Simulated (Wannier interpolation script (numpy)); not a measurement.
# The intrinsic spin Hall effect of Re

Re (space group Fm3̄m, No. 225), a = 3.950 Å. PBEsol with spin–orbit coupling in Quantum ESPRESSO, Wannier interpolation from 6 × 6 × 6 to 138 × 138 × 138 k-points, with Fermi occupations at 100 K. In σ^z_xy the upper letter is the direction of the spin, the lower ones those of current and field. The unit, (ħ/e) S/cm, gives half the numbers of ħ/2e. In this cubic crystal one number holds for every such set of perpendicular axes, up to the sign.

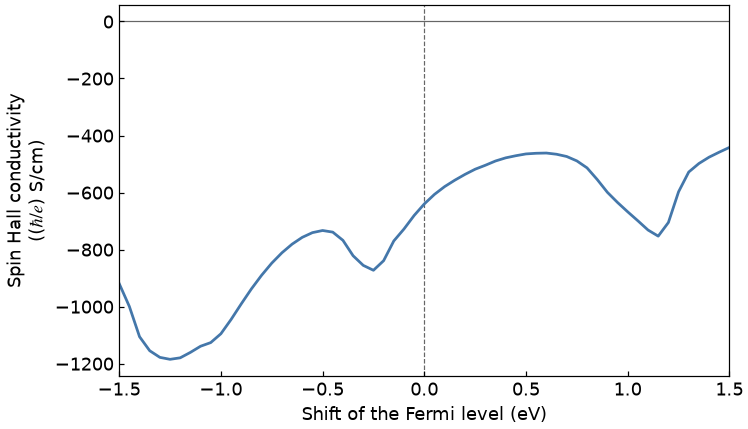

The spin Hall conductivity of the neutral crystal, at zero shift, is −640 (ħ/e) S/cm. Within 0.1 eV to either side it lies between −728 and −579 (ħ/e) S/cm. Over the range shown the sign stays the same. The curve lies farthest from zero at −1.25 eV, with −1190 (ħ/e) S/cm. The unnamed code, with its own potentials, gives −616 (ħ/e) S/cm for the same cell. Small kinks in the curve can come from the finite mesh. Across the transition series the intrinsic value tends to be negative up to about half filling of the d shell and positive beyond. Re, with 7 valence electrons, lies close to the change of sign. The shift moves the filling alone; the bands stay those of the pure crystal. What impurities add to the effect isn't part of this sum. Re normally takes another structure (P6₃/mmc).

The underlying crystal structure is not the ambient form of Re, or its cell was measured under non-ambient conditions.

Values given without a source come from calculations.

Wall times in the study that this comes from, which may hold more runs than are used here (PBEsol, spin-orbit, Re, 1 atom, k-mesh 6×6×6, cutoff 829.9 eV), on shared hosts:

| program | run | hardware | wall time |
| --- | --- | --- | --- |
| Quantum ESPRESSO's pw.x | SCF | 2 MPI ranks of Arm Neoverse V2 | 8 s |
| Quantum ESPRESSO's pw.x | states at fixed density | 2 MPI ranks of Arm Neoverse V2 | 95 s |
| Wannier interpolation script | sums over meshes up to 138×138×138 | 2 threads of Arm Neoverse V2 | 47 s |

Each time is that of one step. Some steps read the files of earlier runs, which need not all be listed here.
